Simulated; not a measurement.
**Hf8CuSi7O32: geometry relaxation (part 1 of 4)**

- system: Hf8CuSi7O32 (defect cell, 48 atoms in the cell)
- method: DFT PBE, scalar-relativistic, plane waves, PAW, spin-polarised

The structure derives from an entry of the Crystallography Open Database. It belongs to a series of runs on one base structure; here: Cu on a Si site (b), charge +0, atoms relaxed at the host's cell.

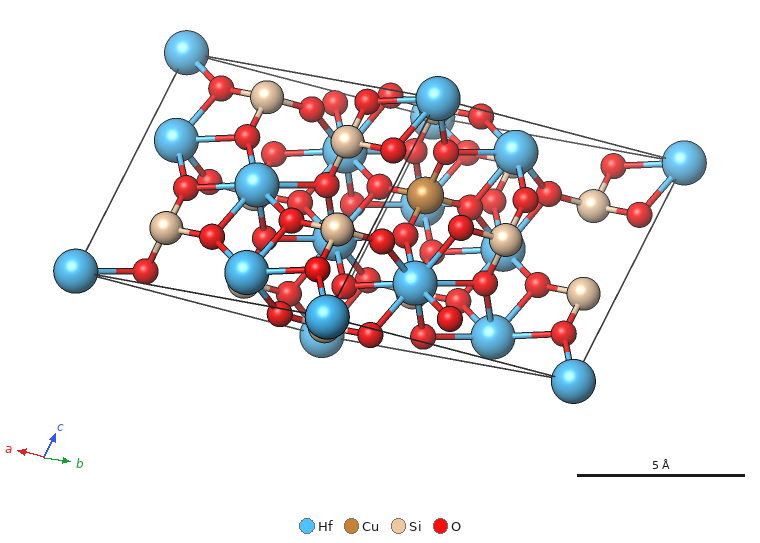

Figure 1. The structure as given in the input (ball-and-stick view of the cell of the calculation, seen at an oblique angle). An atom can appear more than once, as a periodic image.

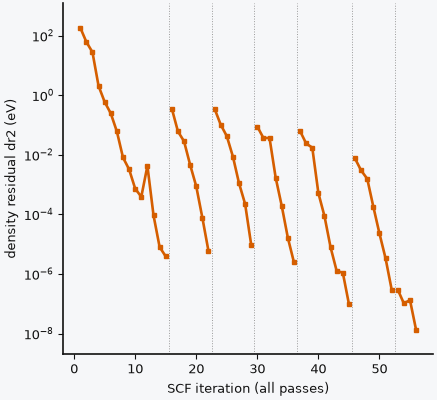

Figure 2. Convergence of the self-consistent field: density residual dr2 against the SCF iteration. The dotted lines part the SCF passes of the relaxation: geometry steps, rejected trials and re-solves on a re-selected basis. The 7 passes take 4 to 15 iterations each, 56 in all.

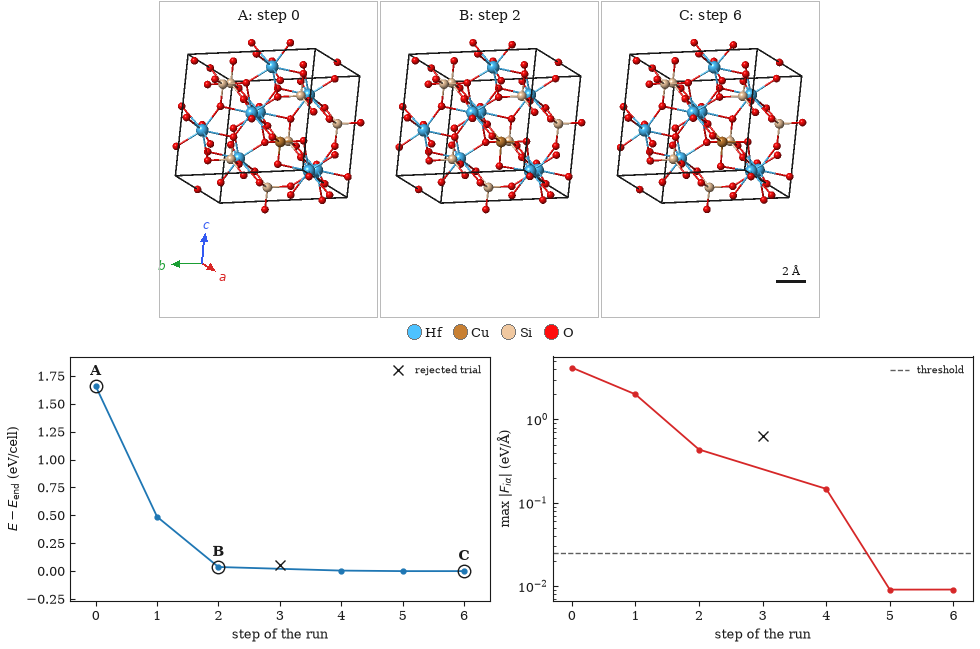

Figure 3. Frames of the relaxation (ball-and-stick view of the cell of the calculation (origin shifted), with bonded neighbours outside it, seen at an oblique angle) above the curves, on which the letters mark them (the first geometry is step 0 here and step 1 in the log).

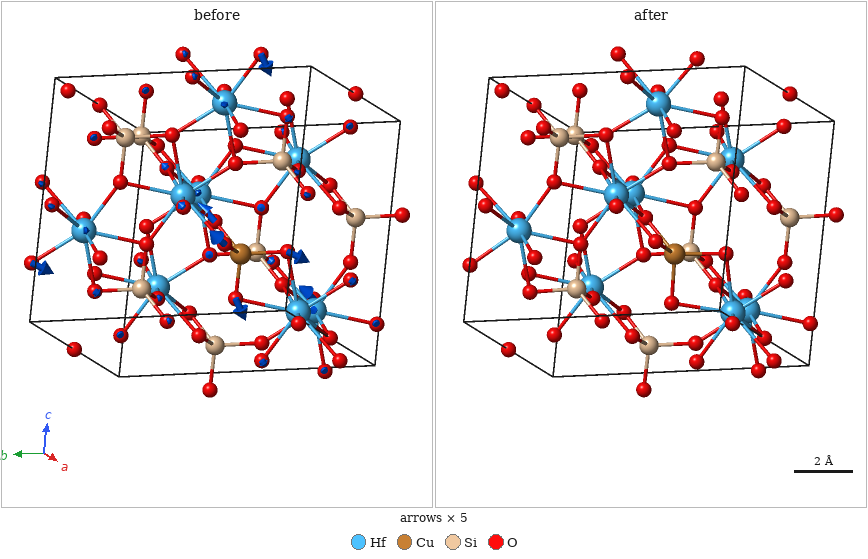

Figure 4. Before (left) and after (right) the relaxation, at one scale (ball-and-stick view of the cell of the calculation (origin shifted), with bonded neighbours outside it, seen at an oblique angle). The blue arrows give the displacements, magnified 5 times. The energy falls by 1.659 eV per cell of the calculation in 6 geometry steps. The largest force component goes from 4.2 to 0.0091 eV/Å. The line search rejected the trial step at point 3 (counted from 0) and went back. The largest moves, 0.18 Å, are those of O21, O29, O33 and O41. Largest moves by element: O 0.18 Å, Hf 0.04 Å, Si 0.04 Å. Cu stays in place. The lattice vectors keep their values. Among the contacts that change: Cu9–O21 1.638 → 1.798 Å, Hf2–O33 2.275 → 2.196 Å, Hf5–O33 2.139 → 2.087 Å, Hf5–O28 2.275 → 2.237 Å. Among the angles that change: Hf4–O29–Hf6 111.4° → 118.2°, Hf6–O29–Cu9 149.5° → 143.0°, O21–Cu9–O29 96.7° → 91.0°. (Atoms are counted from 1 in the order of the input.)

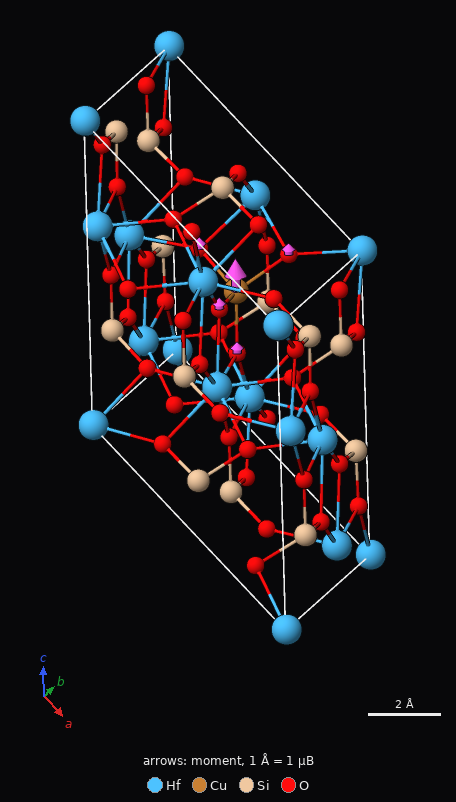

Figure 5. Magnetic moments of the sites as pink arrows (ball-and-stick view of the cell of the calculation, seen slightly off an axis); small moments hardly show. The run is collinear, so the axis drawn is arbitrary. Site moments: Cu9 (0.99 μB); O21, O29, O33, O41 (0.35 μB). They are counted near the atoms and needn't add up to the moment of the cell. Atoms are counted from 1 in the order of the input.

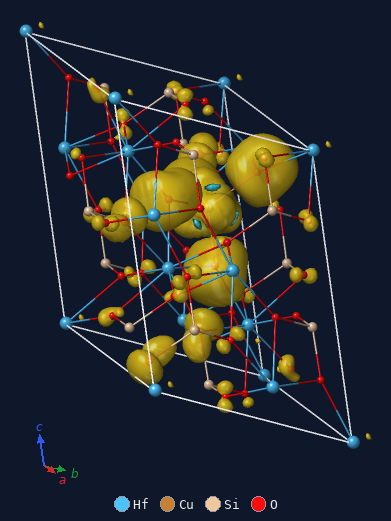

Figure 6. Isosurfaces of the spin density at +0.01 (yellow) and −0.01 e/Å³ (cyan), seen slightly off an axis. Sticks mark near contacts. The outline is the calculation cell. The cell of the calculation (48 atoms) carries 3.0 μB net. In a PAW calculation such maps are meaningful between the atoms, not at the nuclei.

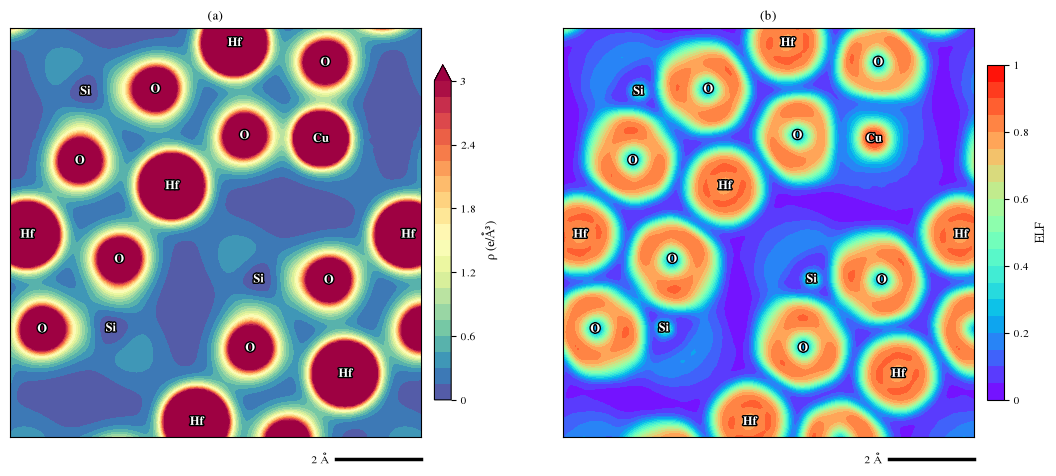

Figure 7. (a) valence electron density; (b) ELF on the (011̄) plane of the calculation cell. Cu–O (1.80 Å): the density is about 1 e/Å³ at the midpoint; the ELF is about 0.25 at the midpoint. Hf–O (2.09 Å): the density is about 0.74 e/Å³ at the midpoint; the ELF peaks at about 0.85 in the valence shell of O, 0.6 Å from its nucleus, and drops to about 0.20 between the two atoms. Hf–O (2.15 Å): ρ is about 0.62 e/Å³ halfway; the ELF peaks at about 0.85 in the valence shell of O, 0.6 Å from its nucleus, and drops to about 0.15 between the two atoms. Hf–O (2.20 Å): the density is about 0.56 e/Å³ at the midpoint; the ELF peaks at about 0.85 in the valence shell of O, 0.6 Å from its nucleus, and drops to about 0.15 between the two atoms. Away from the nuclei the density in this plane falls to 0.04 e/Å³ at its lowest. The strong features right at Hf and Cu lie inside the PAW spheres (semicore, d or f shells) and say nothing about bonding.

These pictures come from the run below.

**The input**
```yaml
crystal:
  lattice:
    - [0.0, -6.6454903868, -6.014447509]
    - [6.6454903868, 0.0, 6.014447509]
    - [-6.6454903868, 0.0, 6.014447509]
  atoms:
    - { symbol: Hf, position: [0.0, 0.125, 0.625] }
    - { symbol: Hf, position: [0.5, 0.875, 0.875] }
    - { symbol: Hf, position: [0.0, 0.625, 0.125] }
    - { symbol: Hf, position: [0.5, 0.375, 0.375] }
    - { symbol: Hf, position: [0.0, 0.5, 0.5] }
    - { symbol: Hf, position: [0.5, 0.25, 0.75] }
    - { symbol: Hf, position: [0.0, 0.0, 0.0] }
    - { symbol: Hf, position: [0.5, 0.75, 0.25] }
    - { symbol: Cu, position: [0.5, 0.625, 0.625], spin: 2.0 }
    - { symbol: Si, position: [0.0, 0.375, 0.875] }
    - { symbol: Si, position: [0.5, 0.125, 0.125] }
    - { symbol: Si, position: [0.0, 0.875, 0.375] }
    - { symbol: Si, position: [0.0, 0.25, 0.25] }
    - { symbol: Si, position: [0.5, 0.0, 0.5] }
    - { symbol: Si, position: [0.0, 0.75, 0.75] }
    - { symbol: Si, position: [0.5, 0.5, 0.0] }
    - { symbol: O, position: [0.1841948239, 0.2515632976, 0.2515632976] }
    - { symbol: O, position: [0.6841948239, 0.0015632976, 0.5015632976] }
    - { symbol: O, position: [0.1841948239, 0.7515632976, 0.7515632976] }
    - { symbol: O, position: [0.6841948239, 0.5015632976, 0.0015632976] }
    - { symbol: O, position: [0.5, 0.6265632976, 0.4423684737] }
    - { symbol: O, position: [0.0, 0.3765632976, 0.6923684737] }
    - { symbol: O, position: [0.5, 0.1265632976, 0.9423684737] }
    - { symbol: O, position: [1.0, 0.8765632976, 0.1923684737] }
    - { symbol: O, position: [0.3158051761, 0.3173684737, 0.8173684737] }
    - { symbol: O, position: [0.8158051761, 0.0673684737, 0.0673684737] }
    - { symbol: O, position: [0.3158051761, 0.8173684737, 0.3173684737] }
    - { symbol: O, position: [0.8158051761, 0.5673684737, 0.5673684737] }
    - { symbol: O, position: [0.5, 0.4423684737, 0.6265632976] }
    - { symbol: O, position: [0.0, 0.1923684737, 0.8765632976] }
    - { symbol: O, position: [0.5, 0.9423684737, 0.1265632976] }
    - { symbol: O, position: [0.0, 0.6923684737, 0.3765632976] }
    - { symbol: O, position: [0.3158051761, 0.6234367024, 0.6234367024] }
    - { symbol: O, position: [0.8158051761, 0.3734367024, 0.8734367024] }
    - { symbol: O, position: [0.3158051761, 0.1234367024, 0.1234367024] }
    - { symbol: O, position: [0.8158051761, 0.8734367024, 0.3734367024] }
    - { symbol: O, position: [0.5, 0.6826315263, 0.9984367024] }
    - { symbol: O, position: [0.0, 0.4326315263, 0.2484367024] }
    - { symbol: O, position: [0.5, 0.1826315263, 0.4984367024] }
    - { symbol: O, position: [0.0, 0.9326315263, 0.7484367024] }
    - { symbol: O, position: [0.6841948239, 0.8076315263, 0.8076315263] }
    - { symbol: O, position: [0.1841948239, 0.5576315263, 0.0576315263] }
    - { symbol: O, position: [0.6841948239, 0.3076315263, 0.3076315263] }
    - { symbol: O, position: [0.1841948239, 0.0576315263, 0.5576315263] }
    - { symbol: O, position: [0.0, 0.2484367024, 0.4326315263] }
    - { symbol: O, position: [0.5, 0.9984367024, 0.6826315263] }
    - { symbol: O, position: [0.0, 0.7484367024, 0.9326315263] }
    - { symbol: O, position: [0.5, 0.4984367024, 0.1826315263] }
  host:
    lattice:
      - [-3.3227451934, 3.3227451934, 3.0072237545]
      - [3.3227451934, -3.3227451934, 3.0072237545]
      - [3.3227451934, 3.3227451934, -3.0072237545]
    atoms:
      - { symbol: Hf, position: [0.75, 0.25, 0.5] }
      - { symbol: Hf, position: [0.0, 0.0, 0.0] }
      - { symbol: Si, position: [0.25, 0.75, 0.5] }
      - { symbol: Si, position: [0.5, 0.5, 0.0] }
      - { symbol: O, position: [0.1347369474, 0.3189317713, 0.8158051761] }
      - { symbol: O, position: [0.0689317713, 0.7531265952, 0.6841948239] }
      - { symbol: O, position: [0.5031265952, 0.3189317713, 0.1841948239] }
      - { symbol: O, position: [0.0689317713, 0.3847369474, 0.3158051761] }
      - { symbol: O, position: [0.6152630526, 0.9310682287, 0.6841948239] }
      - { symbol: O, position: [0.6810682287, 0.8652630526, 0.1841948239] }
      - { symbol: O, position: [0.2468734048, 0.9310682287, 0.3158051761] }
      - { symbol: O, position: [0.6810682287, 0.4968734048, 0.8158051761] }
basis:
  ecutwfc: 420
  xc_grid: 2
kpoints:
  mp_grid: { grid: [2, 2, 2], shift: [0.5, 0.5, 0.5] }
hamiltonian:
  xc: pbe
scf:
  occupations: { method: gaussian, width: 0.01 }
output:
  forces: true
  stress: false
  eigenvalues: true
  populations: true
  charged_corrections:
    defect_position: [0.5, 0.625, 0.625]
    epsilon: [[12.6905, 0.0, 0.0], [0.0, 12.6905, 0.0], [0.0, 0.0, 12.4803]]
  write_density: true
  write_potential: true
  elf: true
  volumetric_format: npy
magnetization:
  spin_polarized: true
relax:
  adjacent_minimum: "off"
  f_tol: 0.025
  max_steps: 45
```

Launch command:
```bash
dft run input.yaml --threads 4 --pin off --max-ram 10240MiB --backend cpu --events-out ev --progress --plain --runs-dir out
```

**The program's output**
```
Engine: dft, x86_64-unknown-linux-gnu
Pseudopotentials: kind: paw
Pseudopotential: Hf, paw, valence charge 26, recommended cutoff 420 eV (normal), Hf.paw
Pseudopotential: Cu, paw, valence charge 19, recommended cutoff 420 eV (normal), Cu.paw
Pseudopotential: Si, paw, valence charge 4, recommended cutoff 420 eV (normal), Si.paw
Pseudopotential: O, paw, valence charge 6, recommended cutoff 420 eV (normal), O.paw
Functional definition: PBE
  parameter kappa = 0.804
  parameter beta = 0.06672455060314922
  exchange = pbe_x(kappa = kappa, mu = beta*pi^2/3)
  correlation = pbe_c(beta = beta)
Crystal: 48 atoms, lattice volume = 531.227 Å³
Basis set: ecut = 420 eV, 10349 PW (Γ), exchange–correlation on 120×120×120 points (8 copies of the dense FFT grid, shifted against one another)
Bands: 273, of which v1, the nominal top of the filled ones, is band 224 counted from 1 (223 counted from 0)
Symmetry: 8 space group operations
Space group: I-42m (ITA 121), of the structure as read, at distance tolerance 8.1e-5 Å
Magnetic group: BNS 121.327 (UNI 987), of the structure as read, at distance tolerance 8.1e-5 Å
k-points: 3 of 8 (time reversal used)
Non-local potential: Hf, projectors of the file, l = 0: 3, l = 1: 2, l = 2: 2, l = 3: 3
Non-local potential: Cu, projectors of the file, l = 0: 3, l = 1: 2, l = 2: 3, l = 3: 1
Non-local potential: Si, projectors of the file, l = 0: 2, l = 1: 2, l = 2: 2
Non-local potential: O, projectors of the file, l = 0: 2, l = 1: 2, l = 2: 1
PAW form: soft (Blöchl's): semilocal exchange-correlation on the pseudo side does not see the compensation charge
PAW one-centre angular grid: Hf, 590 points (default); XC on 64 Gauss nodes
PAW one-centre angular grid: Cu, 590 points (default); XC on 64 Gauss nodes
PAW one-centre angular grid: Si, 110 points (default); XC on 64 Gauss nodes
PAW one-centre angular grid: O, 110 points (default); XC on 64 Gauss nodes
Initial density: superposition of atomic densities (chi_scale 0.1, normalization cell, long waves kept (reshape's long-wave potential 0.10 eV rms))
Starting moments: Σ|m| = 2 μB on 1 of 48 sites
Initial wavefunctions: pseudopotential atomic-orbital guess
Functional: x = pbe(κ = 0.804, μ = 0.2195149727645171), c = pbe(β = 0.06672455060314922)
```

Timing: the PBE relaxation behind this (48 atoms in its input) took 3.5 min of wall time on 4 threads of virtual AMD Turin (Zen 5), with a peak memory of 3.2 GiB. The machine was shared, and the program was a development build.
